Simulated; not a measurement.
**The hydrogen on a lattice site H_F in KF (Fm-3m) at charge +1**

One charge state (+1) of a hydrogen on a lattice site in KF (Fm-3m), run in a cell of 54 host atoms with 1 F taken out and 1 H put in.

Calculated with an electronic-structure code; plane-wave PAW DFT, PBEsol and HSE06; relaxation and single points of a defect supercell at fixed charge in a uniform background.

## (1) The structure

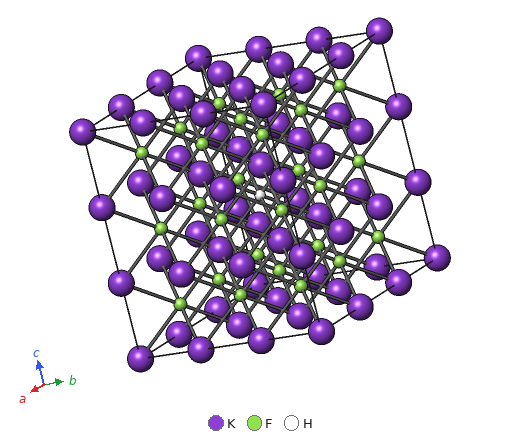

Start, viewed slightly off an axis; potassium purple, fluorine green, hydrogen white. Bonds to atoms that aren't drawn are left out. Some periodic images of atoms are drawn too.

The cell holds 54 atoms: 27 K, 26 F and 1 H. Its edges and angles: a = 11.262 Å, b = 11.262 Å, c = 11.262 Å, α = 60.0°, β = 60.0°, γ = 60.0°. It derives from KF (space group Fm-3m). Nearest the centre at fractional (0.500, 0.500, 0.500): H28 at 0.00 Å, K29 at 2.65 Å, K35 at 2.65 Å, K51 at 2.65 Å, K47 at 2.65 Å, K45 at 2.65 Å, K33 at 2.65 Å, F12 at 3.75 Å. The cell carries charge +1.

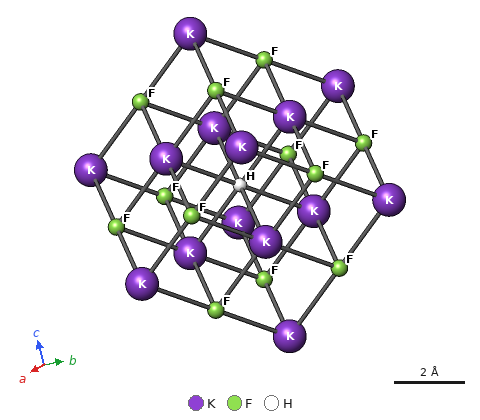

The atoms within 5 Å of the centre.

As a file:

```xyz
54
Lattice="0.0000 7.9632 7.9632 7.9632 0.0000 7.9632 7.9632 7.9632 0.0000" Properties=species:S:1:pos:R:3 pbc="T T T"
K     0.0000    0.0000    0.0000
F     2.6544    2.6544    2.6544
K     2.6544    2.6544    0.0000
F     5.3088    5.3088    2.6544
K     5.3088    5.3088    0.0000
F     7.9632    7.9632    2.6544
K     2.6544    0.0000    2.6544
F     5.3088    2.6544    5.3088
K     5.3088    2.6544    2.6544
F     7.9632    5.3088    5.3088
K     7.9632    5.3088    2.6544
F    10.6177    7.9632    5.3088
K     5.3088    0.0000    5.3088
F     7.9632    2.6544    7.9632
K     7.9632    2.6544    5.3088
F    10.6177    5.3088    7.9632
K    10.6177    5.3088    5.3088
F    13.2721    7.9632    7.9632
K     0.0000    2.6544    2.6544
F     2.6544    5.3088    5.3088
K     2.6544    5.3088    2.6544
F     5.3088    7.9632    5.3088
K     5.3088    7.9632    2.6544
F     7.9632   10.6177    5.3088
K     2.6544    2.6544    5.3088
F     5.3088    5.3088    7.9632
K     5.3088    5.3088    5.3088
H     7.9632    7.9632    7.9632
K     7.9632    7.9632    5.3088
F    10.6177   10.6177    7.9632
K     5.3088    2.6544    7.9632
F     7.9632    5.3088   10.6177
K     7.9632    5.3088    7.9632
F    10.6177    7.9632   10.6177
K    10.6177    7.9632    7.9632
F    13.2721   10.6177   10.6177
K     0.0000    5.3088    5.3088
F     2.6544    7.9632    7.9632
K     2.6544    7.9632    5.3088
F     5.3088   10.6177    7.9632
K     5.3088   10.6177    5.3088
F     7.9632   13.2721    7.9632
K     2.6544    5.3088    7.9632
F     5.3088    7.9632   10.6177
K     5.3088    7.9632    7.9632
F     7.9632   10.6177   10.6177
K     7.9632   10.6177    7.9632
F    10.6177   13.2721   10.6177
K     5.3088    5.3088   10.6177
F     7.9632    7.9632   13.2721
K     7.9632    7.9632   10.6177
F    10.6177   10.6177   13.2721
K    10.6177   10.6177   10.6177
F    13.2721   13.2721   13.2721
```

The host's dielectric constants go in as inputs: 2.02 for the electrons alone, 6.21 with the ions, from a response run on this crystal (DFPT, PBEsol) at that run's own cell.

The cell's shortest repeat is 11.3 Å.

The total moment is held at 1 μB.

## (2) Relaxing the atoms, PBEsol

Random displacements of about 0.05 Å break the site symmetry at the start, so that the relaxation can reach a distorted minimum if there is one. Forces are taken at one point at (¼, ¼, ¼). The cell holds 1 electron fewer than the neutral one, with a uniform background that keeps it neutral on the whole. The electron count is odd, so at least one spin is unpaired; this run locks the moment at 1 μB.

The input, qp1_M1.relax/input.yaml:

```yaml
crystal:
  lattice:
    - [0.0, 2.6544134, 2.6544134]
    - [2.6544134, 0.0, 2.6544134]
    - [2.6544134, 2.6544134, 0.0]
  atoms:
    - { symbol: K, position: [0.0, 0.0, 0.0] }
    - { symbol: F, position: [0.5, 0.5, 0.5] }
  supercell: [3, 3, 3]
  defects: [{ substitution: { at: 27, symbol: H } }]
total_charge: 1
basis:
  ecutwfc: 420
  xc_grid: 2
hamiltonian:
  xc: pbesol
  pseudopotentials: { kind: paw, paw: { folder: soft_1 }, xc_functional: pbe }
kpoints:
  mp_grid: { grid: [1, 1, 1], shift: [0.25, 0.25, 0.25] }
magnetization:
  spin_polarized: true
  initial_magnetization: 1
  spin_locking: { lock_magnetization: hard }
scf:
  occupations: { method: fixed }
  max_iter: 80
output:
  forces: true
  charged_corrections:
    epsilon: 2.02
    static_epsilon: 6.21
    defect_position: [0.5, 0.5, 0.5]
relax:
  f_tol: 0.02
  max_steps: 60
  random_displacement: { amplitude: 0.05, seed: 1192 }
checkpoint:
  write: "../qp1_M1.relax.run"
  compress: false
  write_wavefunctions: true
  write_every: 100000
```

Run with:

```bash
$ dft run input.yaml --threads 4 --pin off --max-ram 14131MiB --backend cpu --events-out ev --progress --plain --runs-dir out
```

Numbers of over 12 decimals in the logs are rounded to 6 here.

What it wrote:

```text
[... repeated set-up lines and file paths are left out, and long positions are rounded to six places ...]
Engine: dft, aarch64-unknown-linux-gnu
Pseudopotentials: kind: paw
Pseudopotential: K, paw, valence charge 9, recommended cutoff 420 eV (normal), soft_1/K.paw
Pseudopotential: F, paw, valence charge 7, recommended cutoff 420 eV (normal), soft_1/F.paw
Pseudopotential: H, paw, valence charge 1, recommended cutoff 420 eV (normal), soft_1/H.paw
Functional definition: PBEsol
  exchange = pbesol_x
  correlation = pbesol_c
Crystal: 54 atoms, lattice volume = 1009.949 Å³
Basis set: ecut = 420 eV, 19795 PW (Γ), exchange–correlation on 160×160×160 points (8 copies of the dense FFT grid, shifted against one another)
Bands: 267, of which v1, the nominal top of the filled ones, is band 213 counted from 1 (212 counted from 0)
Symmetry: 1 space group operations
k-points: 1
Non-local potential: K, projectors of the file, l = 0: 3, l = 1: 2, l = 2: 2
Non-local potential: F, projectors of the file, l = 0: 2, l = 1: 2, l = 2: 1
Non-local potential: H, projectors of the file, l = 0: 2, l = 1: 1
PAW form: soft (Blöchl's): semilocal exchange-correlation on the pseudo side does not see the compensation charge
PAW frozen core: K, regenerated for the run's functional, and the local potential with it (the file was generated under x = pbe(κ = 0.804, μ = 0.219515), c = pbe(β = 0.066725))
PAW frozen core: F, regenerated for the run's functional, and the local potential with it (the file was generated under x = pbe(κ = 0.804, μ = 0.219515), c = pbe(β = 0.066725))
PAW one-centre angular grid: K, 110 points (default); XC on 64 Gauss nodes
PAW one-centre angular grid: F, 110 points (default); XC on 64 Gauss nodes
PAW one-centre angular grid: H, 110 points (default); XC on 64 Gauss nodes
Initial density: superposition of atomic densities (chi_scale 0.1, normalization cell, long waves kept (reshape's long-wave potential 0.44 eV rms))
Starting moments: Σ|m| = 1 μB on 54 of 54 sites
Initial wavefunctions: pseudopotential atomic-orbital guess
Functional: x = pbesol(κ = 0.804, μ = 0.123457), c = pbesol(β = 0.046)
SCF iter   1: F=—  HF=-61926.990883 eV  |F-HF|=—  |Δ(HF+E_count)|=         —  Δρ=1.09e-1 (↑1.06e-1 ↓1.09e-1)  dr2=4.24e2  dr2_m=2.10e-1  M=1.000 μB ∫|m|=1.074 μB  β_m=0.30  ethr=3.10e-3  ⟨swp⟩=5.0  Hψ=1536  notcnv=0  defer=102
preconditioner: auto → Resta (q_TF=auto, 2.362 Å⁻¹)  ε∞=3.2  [insulator: Δε(μ)=0.038 eV  Ē_g=15.049 eV  n_scr=228 (ndim 8)  ℏωp=22.5 eV  f_vac=0.000  ε∞_Penn≈3.2]
spin=Collinear: Resta preconditioning applied to the charge; magnetization (m = ρ↑ − ρ↓) channel mixes plain (no charge-response kernel on spin).
SCF iter   2: F=—  HF=-61838.519148 eV  |F-HF|=—  |Δ(HF+E_count)|=    8.85e1  Δρ=2.43e-2 (↑1.99e-2 ↓2.43e-2)  dr2=2.80e1  dr2_m=3.25e-1  M=1.000 μB ∫|m|=1.080 μB  β_m=0.32  ethr=3.10e-3  ⟨swp⟩=4.0  Hψ=1175  notcnv=0  defer=100
SCF iter   3: F=—  HF=-61832.789868 eV  |F-HF|=—  |Δ(HF+E_count)|=    5.73e0  Δρ=1.75e-2 (↑1.32e-2 ↓1.75e-2)  dr2=1.18e1  dr2_m=2.24e-1  M=1.000 μB ∫|m|=1.096 μB  β_m=0.46  ethr=3.10e-3  ⟨swp⟩=2.5  Hψ=974  notcnv=0  defer=101
SCF iter   4: F=—  HF=-61831.538283 eV  |F-HF|=—  |Δ(HF+E_count)|=    1.25e0  Δρ=1.58e-2 (↑8.17e-3 ↓1.58e-2)  dr2=5.48e0  dr2_m=4.01e-1  M=1.000 μB ∫|m|=1.151 μB  β_m=0.48  ethr=2.77e-3  ⟨swp⟩=2.0  Hψ=898  notcnv=0  defer=102
SCF iter   5: F=—  HF=-61831.000781 eV  |F-HF|=—  |Δ(HF+E_count)|=   5.38e-1  Δρ=9.20e-3 (↑4.44e-3 ↓9.20e-3)  dr2=1.70e0  dr2_m=1.78e-1  M=1.000 μB ∫|m|=1.110 μB  β_m=0.69  ethr=1.29e-3  ⟨swp⟩=2.5  Hψ=880  notcnv=0  defer=103
SCF iter   6: F=—  HF=-61831.124989 eV  |F-HF|=—  |Δ(HF+E_count)|=   1.24e-1  Δρ=4.48e-3 (↑2.46e-3 ↓4.48e-3)  dr2=4.13e-1  dr2_m=2.95e-2  M=1.000 μB ∫|m|=1.073 μB  β_m=0.65  ethr=4.01e-4  ⟨swp⟩=2.5  Hψ=910  notcnv=0  defer=103
SCF iter   7: F=—  HF=-61831.109965 eV  |F-HF|=—  |Δ(HF+E_count)|=   1.50e-2  Δρ=1.94e-3 (↑1.13e-3 ↓1.94e-3)  dr2=1.00e-1  dr2_m=9.02e-3  M=1.000 μB ∫|m|=1.056 μB  β_m=0.70  ethr=9.71e-5  ⟨swp⟩=3.0  Hψ=849  notcnv=0  defer=105
SCF iter   8: F=—  HF=-61831.119491 eV  |F-HF|=—  |Δ(HF+E_count)|=   9.53e-3  Δρ=7.72e-4 (↑4.08e-4 ↓7.72e-4)  dr2=1.40e-2  dr2_m=8.22e-4  M=1.000 μB ∫|m|=1.041 μB  β_m=0.73  ethr=2.36e-5  ⟨swp⟩=3.5  Hψ=786  notcnv=0  defer=105
SCF iter   9: F=—  HF=-61831.120036 eV  |F-HF|=—  |Δ(HF+E_count)|=   5.45e-4  Δρ=6.45e-4 (↑2.91e-4 ↓6.45e-4)  dr2=6.40e-3  dr2_m=5.69e-4  M=1.000 μB ∫|m|=1.039 μB  β_m=0.62  ethr=3.30e-6  ⟨swp⟩=2.0  Hψ=928  notcnv=0  defer=105
SCF iter  10: F=—  HF=-61831.120719 eV  |F-HF|=—  |Δ(HF+E_count)|=   6.83e-4  Δρ=2.48e-4 (↑1.08e-4 ↓2.48e-4)  dr2=1.13e-3  dr2_m=1.41e-4  M=1.000 μB ∫|m|=1.037 μB  β_m=0.72  ethr=1.50e-6  ⟨swp⟩=2.0  Hψ=787  notcnv=0  defer=105
SCF iter  11: F=—  HF=-61831.120753 eV  |F-HF|=—  |Δ(HF+E_count)|=   3.41e-5  Δρ=1.58e-4 (↑1.05e-4 ↓1.58e-4)  dr2=4.52e-4  dr2_m=2.13e-5  M=1.000 μB ∫|m|=1.037 μB  β_m=0.64  ethr=2.66e-7  ⟨swp⟩=2.5  Hψ=803  notcnv=0  defer=105
SCF iter  12: F=—  HF=-61831.120700 eV  |F-HF|=—  |Δ(HF+E_count)|=   5.33e-5  Δρ=8.06e-5 (↑4.19e-5 ↓8.06e-5)  dr2=1.25e-4  dr2_m=8.24e-6  M=1.000 μB ∫|m|=1.037 μB  β_m=0.62  ethr=1.06e-7  ⟨swp⟩=2.5  Hψ=799  notcnv=0  defer=105
SCF iter  13: F=—  HF=-61831.120689 eV  |F-HF|=—  |Δ(HF+E_count)|=   1.03e-5  Δρ=3.17e-5 (↑1.86e-5 ↓3.17e-5)  dr2=2.91e-5  dr2_m=2.44e-6  M=1.000 μB ∫|m|=1.037 μB  β_m=0.66  ethr=2.94e-8  ⟨swp⟩=2.0  Hψ=786  notcnv=0  defer=105
SCF iter  14: F=-61831.120691 eV  HF=-61831.120693 eV  |F-HF|=2.67e-6  |Δ(HF+E_count)|=   4.05e-6  Δρ=1.28e-5 (↑9.98e-6 ↓1.28e-5)  dr2=4.95e-6  dr2_m=6.57e-8  M=1.000 μB ∫|m|=1.037 μB  ethr=2.35e-9  ⟨swp⟩=3.0  Hψ=1319  notcnv=0
SCF 1 converged in 14 iterations: F = -61831.120691 eV  dr2 = 4.95e-6
  greatest PAW one-centre occupation: 0.987 electrons in one spin orbital (limit 2), on the K atom at site 34 (counted from 0), in its partial waves of l = 0
relax step   1: F+E_penalty+E_count = -61831.12069065 eV  Δ(F+E_penalty+E_count) = +0.000e0 eV  max|allowed force component| = 8.200e-1 eV/Å  Δτ_max = 0.0000 Å  (14 SCF iters, dr2 threshold 1.00e-5 eV, accepted)
[... the SCF cycles and remarks between the steps are left out from here to the last step ...]
relax step   2: F+E_penalty+E_count = -61831.92340514 eV  Δ(F+E_penalty+E_count) = -8.027e-1 eV  max|allowed force component| = 1.425e-1 eV/Å  Δτ_max = 0.1949 Å  (8 SCF iters, dr2 threshold 4.20e-5 eV, accepted)
relax step   3: F+E_penalty+E_count = -61831.97800210 eV  Δ(F+E_penalty+E_count) = -5.460e-2 eV  max|allowed force component| = 4.945e-2 eV/Å  Δτ_max = 0.0606 Å  (7 SCF iters, dr2 threshold 1.27e-6 eV, accepted)
SCF iter   1: F=—  HF=-61831.982815 eV  |F-HF|=—  |Δ(HF+E_count)|=         —  Δρ=1.05e-3 (↑1.05e-3 ↓1.02e-3)  dr2=2.83e-2  dr2_m=8.18e-4  M=1.000 μB ∫|m|=1.023 μB  β_m=0.30  ethr=1.02e-4  ⟨swp⟩=4.5  Hψ=1073  notcnv=0  defer=105
SCF iter   2: F=—  HF=-61831.979787 eV  |F-HF|=—  |Δ(HF+E_count)|=   3.03e-3  Δρ=6.92e-4 (↑6.92e-4 ↓6.64e-4)  dr2=1.15e-2  dr2_m=4.30e-4  M=1.000 μB ∫|m|=1.022 μB  β_m=0.56  ethr=6.65e-6  ⟨swp⟩=2.5  Hψ=811  notcnv=0  defer=105
SCF iter   3: F=—  HF=-61831.983041 eV  |F-HF|=—  |Δ(HF+E_count)|=   3.25e-3  Δρ=1.13e-4 (↑1.13e-4 ↓1.08e-4)  dr2=1.99e-4  dr2_m=1.59e-5  M=1.000 μB ∫|m|=1.022 μB  β_m=0.71  ethr=2.70e-6  ⟨swp⟩=3.0  Hψ=774  notcnv=0  defer=105
SCF iter   4: F=—  HF=-61831.983713 eV  |F-HF|=—  |Δ(HF+E_count)|=   6.71e-4  Δρ=4.89e-5 (↑4.89e-5 ↓4.86e-5)  dr2=6.60e-5  dr2_m=1.13e-6  M=1.000 μB ∫|m|=1.022 μB  β_m=0.65  ethr=4.67e-8  ⟨swp⟩=2.5  Hψ=939  notcnv=0  defer=103
SCF iter   5: F=—  HF=-61831.985197 eV  |F-HF|=—  |Δ(HF+E_count)|=   1.48e-3  Δρ=1.63e-5 (↑1.33e-5 ↓1.63e-5)  dr2=1.31e-5  dr2_m=6.02e-7  M=1.000 μB ∫|m|=1.022 μB  β_m=0.82  ethr=1.55e-8  ⟨swp⟩=2.0  Hψ=857  notcnv=0  defer=103
SCF iter   6: F=—  HF=-61831.985217 eV  |F-HF|=—  |Δ(HF+E_count)|=   2.01e-5  Δρ=6.16e-6 (↑6.16e-6 ↓5.57e-6)  dr2=1.83e-6  dr2_m=1.30e-7  M=1.000 μB ∫|m|=1.022 μB  β_m=0.91  ethr=3.09e-9  ⟨swp⟩=3.0  Hψ=810  notcnv=0  defer=103
SCF iter   7: F=—  HF=-61831.985221 eV  |F-HF|=—  |Δ(HF+E_count)|=   3.53e-6  Δρ=2.64e-6 (↑2.64e-6 ↓2.18e-6)  dr2=2.00e-7  dr2_m=7.39e-9  M=1.000 μB ∫|m|=1.022 μB  β_m=0.94  ethr=4.31e-10  ⟨swp⟩=3.0  Hψ=850  notcnv=0  defer=103
SCF iter   8: F=—  HF=-61831.985221 eV  |F-HF|=—  |Δ(HF+E_count)|=   1.44e-7  Δρ=2.08e-6 (↑2.07e-6 ↓2.08e-6)  dr2=1.06e-7  dr2_m=1.40e-10  M=1.000 μB ∫|m|=1.022 μB  β_m=0.80  ethr=2.35e-11  ⟨swp⟩=4.0  Hψ=1394  notcnv=0
SCF iter   9: F=-61831.985221 eV  HF=-61831.985221 eV  |F-HF|=5.77e-9  |Δ(HF+E_count)|=   1.61e-8  Δρ=6.14e-7 (↑6.03e-7 ↓6.14e-7)  dr2=9.93e-9  dr2_m=7.46e-11  M=1.000 μB ∫|m|=1.022 μB  ethr=2.35e-11  ⟨swp⟩=3.0  Hψ=1330  notcnv=0
SCF 4 converged in 9 iterations: F = -61831.985221 eV  dr2 = 9.93e-9
relax step   4: F+E_penalty+E_count = -61831.98522107 eV  Δ(F+E_penalty+E_count) = -7.219e-3 eV  max|allowed force component| = 3.182e-3 eV/Å  Δτ_max = 0.0198 Å  (9 SCF iters, accepted)
NSCF: frozen V_eff on 1 k-points
the search or the solves at the SCF's close seem to have found levels that the self-consistency loop had missed (the run counts 2). By its estimate they hold under 1e-12 electrons; where the run keeps them, the occupations were computed again with them
SCF converged after 9 iterations
Stability checked in part: among states of this total moment the steps that led to this state did not find it unstable. No probe was made; neither looks for a lower state of another moment (fixed_total_moment; see scf.lower_state_search)
Magnetization: 1.0000 μB (213.0000 up, 212.0000 down)
Absolute magnetization: 1.0222 μB (∫|ρ↑−ρ↓|, with the PAW one-centre terms)
Spin contamination: 0.0008 ħ² per cell (⟨S²⟩ above its minimum at these occupations)
Per-site moments (μB) at R_I (Å): [(0.000138374, 1.081410), (-6.137995361080935e-8, 1.091864), (1.4687089921816965e-5, 1.092006), [... 51 left out ...]
Free energy (F): -61831.985221 eV
Harris-Foulkes:  -61831.985221 eV  (|F-HF|=5.77e-9)
Internal energy: -61831.985221 eV  (E = F + TS)
E sigma→0 (E₀):  -61831.985221 eV
Fermi energy:    1.509102 (↑ 1.508495, ↓ 1.509102) eV
--- Per-component energies (eV) ---
  E_band       = -3296.081664
  E_kinetic    = 12042.441448
  E_local      = -29842.955664  (includes V_loc(G=0)·N_el)
  E_nonlocal   = 2636.340415
  E_hartree    = 10786.768143
  E_xc         = -5616.037855
  E_vxc        = -7020.734813  (∫ρ·V_xc dr)
  E_paw        = -25717.549541  (= ΣΔE_a)
  E_vpaw       = -2684.725652  (= ΣTr[D̂ρ^β])
  E_aug_tail   = 0.017243  (compensation charges beyond the density's cutoff)
  E_ewald      = -26125.025823
  E_core_change = 4.016412  (= ΣΔE_core)
  E_smearing   = -0.000000  (= −TS)
  E_closure    = 0.000000  (closes the sum)
  E_deformation_potential = 12.996011  (in the stress; not in F)
  Σ components = -61831.985221   (vs F -61831.985221, Δ=0.00e0)
--- Forces (eV/Å), atoms counted from 1 ---
  atom   1  K      0.00002071    -0.00055327     0.00042143
  atom   2  F      0.00056817     0.00072925     0.00080820
  [... 9 atoms left out ...]
  atom  12  F     -0.00067197    -0.00082702    -0.00032641
  [... 15 atoms left out ...]
  atom  28  H     -0.00318263     0.00068769     0.00028553
  atom  29  K      0.00002708    -0.00026968     0.00051191
  atom  30  F      0.00080499     0.00133157    -0.00007597
  [... 1 atom left out ...]
  atom  32  F     -0.00077080    -0.00101597    -0.00027009
  atom  33  K     -0.00039586    -0.00098889     0.00007085
  [... 1 atom left out ...]
  atom  35  K      0.00143824     0.00143129    -0.00070037
  [... 9 atoms left out ...]
  atom  45  K      0.00073664     0.00116188     0.00121205
  [... 1 atom left out ...]
  atom  47  K      0.00055004     0.00108534     0.00041205
  [... 3 atoms left out ...]
  atom  51  K      0.00001003    -0.00056135     0.00029458
  [... 3 atoms left out ...]
  max |Σ_I F_I| component: 3.08e-5 eV/Å
--- Charged-cell corrections in eV (Makov–Payne, q = +1.000 e, ε = 6.210) ---
  F (periodic)     = -61831.985221  (uncorrected; the corrections below are reported, never added to it)
  E_corr1          = +0.333762  (monopole, q²α_M/2εL)
  F Makov-Payne    = -61831.651459  (F + E_corr1; no measured alignment; for a localised charge, not one spread in a band: unchecked)
  no potential alignment in this run, which stands beside a crystal: run the host's input off dft write-host-input, and read the two finished runs by dft place-levels (neither reads a slab, a wire or a sheet, whose cell leaves a vacuum)
--- Band table (eV) ---
  k-point 0 ↑: bands = ["-24.5710", "-24.5521", "-24.5501", "-24.5499", [... 259 left out ...] "11.9409", "11.9411", "11.9460", "12.0945"]
  k-point 0 ↓: bands = ["-24.5659", "-24.5471", "-24.5451", "-24.5449", [... 259 left out ...] "11.9626", "11.9628", "12.0716", "12.1182"]
--- Relaxed structure (4 steps of the walk, 4 accepted, 0 SCFs on fresh bases) ---
  F+E_penalty+E_count = -61831.98522107 eV   max|allowed force component| = 3.182e-3 eV/Å
  atoms:
    - { symbol: K, position: [0.000228, 0.000406, -0.000238] }
    - { symbol: F, position: [0.166512, 0.166631, 0.165887] }
    [... 9 atoms left out ...]
    - { symbol: F, position: [0.173119, 0.500506, 0.826857] }
    [... 15 atoms left out ...]
    - { symbol: H, position: [0.499240, 0.501198, 0.500377] }
    - { symbol: K, position: [0.320702, 0.321034, 0.679281] }
    - { symbol: F, position: [0.500270, 0.500504, 0.826599] }
    [... 1 atom left out ...]
    - { symbol: F, position: [0.500301, 0.827529, 0.172683] }
    - { symbol: K, position: [0.320828, 0.679940, 0.320285] }
    [... 1 atom left out ...]
    - { symbol: K, position: [0.320703, 0.680022, 0.679092] }
    [... 9 atoms left out ...]
    - { symbol: K, position: [0.679506, 0.321081, 0.320355] }
    [... 1 atom left out ...]
    - { symbol: K, position: [0.679667, 0.321040, 0.679024] }
    [... 3 atoms left out ...]
    - { symbol: K, position: [0.679718, 0.679772, 0.320356] }
    [... 3 atoms left out ...]
```

It took 1.9 min on 4 threads of Arm Neoverse V1, shared host; peak memory 3 GiB.

The steps of the relaxation:

```
step  energy less that of the first step (eV)  largest force component (eV/Å)
   1                                   0.0000                          0.8200
   2                                  -0.8027                          0.1425
   3                                  -0.8573                          0.0495
   4                                  -0.8645                          0.0032
```

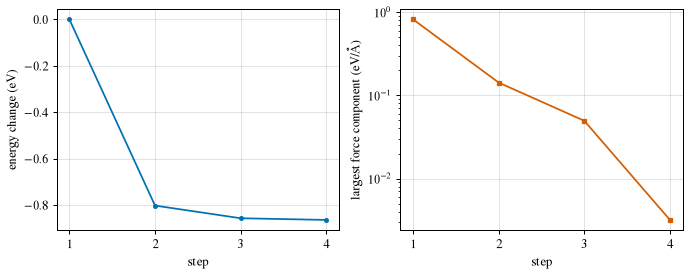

Energy and largest force along the relaxation.

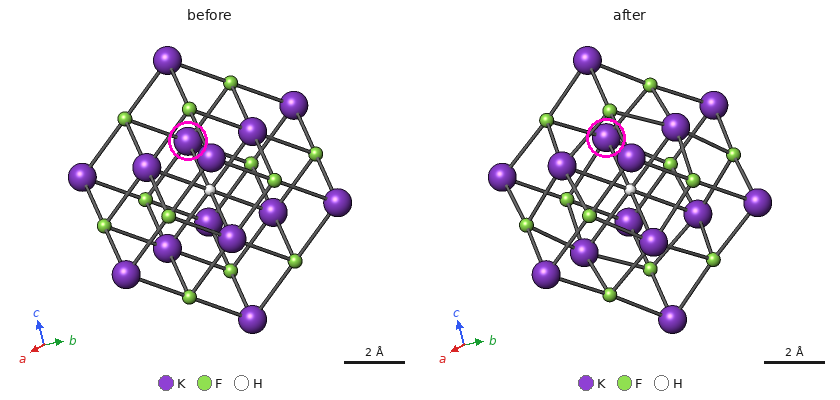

Before and after: the atoms that start within 5 Å of the centre. K29, which moves most, is ringed if it is among them.

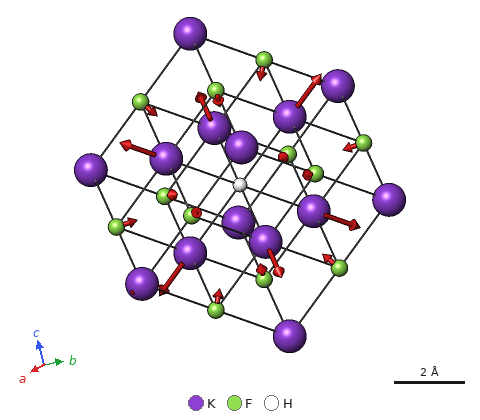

Displacements in the relaxation from the typed sites near the centre, exaggerated, the mean shift taken out; the longest in the cell stands for 0.20 Å.

The atoms that moved most (Å, from the sites as typed, ahead of the random displacement, the mean shift of all atoms taken out):

```
atom      dx      dy      dz  length
 K29   0.001   0.000  -0.204   0.204
 K35   0.204  -0.001   0.000   0.204
 K33   0.000  -0.203   0.001   0.203
 K51  -0.001   0.001   0.203   0.203
 K45  -0.202  -0.001  -0.001   0.202
 K47  -0.001   0.202   0.000   0.202
 F30  -0.051  -0.051   0.001   0.072
 F22   0.051   0.000   0.049   0.071
```

The largest force component ends at 0.0032 eV/Å, within the tolerance of 0.02 eV/Å. The energy fell by 0.86 eV, counted from the randomly displaced start.

Neighbours of H28 at the end:

```
atom  distance (Å)
 K35         2.847
 K33         2.855
 K29         2.856
 K51         2.859
 K47         2.859
 K45         2.868
 F16         3.674
 F12         3.675
 F30         3.676
 F34         3.677
 F10         3.679
 F32         3.683
 F24         3.683
 F46         3.688
 F22         3.689
 F26         3.690
```

[end of part 1 of 2]

[Logs are printed without paths, hosts, clocks, repeated set-up lines and the standing remarks that a program may print on its own settings, such as how far it seeks lower states.]

[Hosts, paths, dates, database ids (printed as entryN), source tags and the programs' standing remarks are cut or masked in the printed files.]

[A defect's name tells the site on which it was built; relaxed atoms can leave that site.]

[For some hosts the program warned that the k-mesh of the response run may be too coarse for force constants and the static dielectric constant; such warnings are not shown here.]
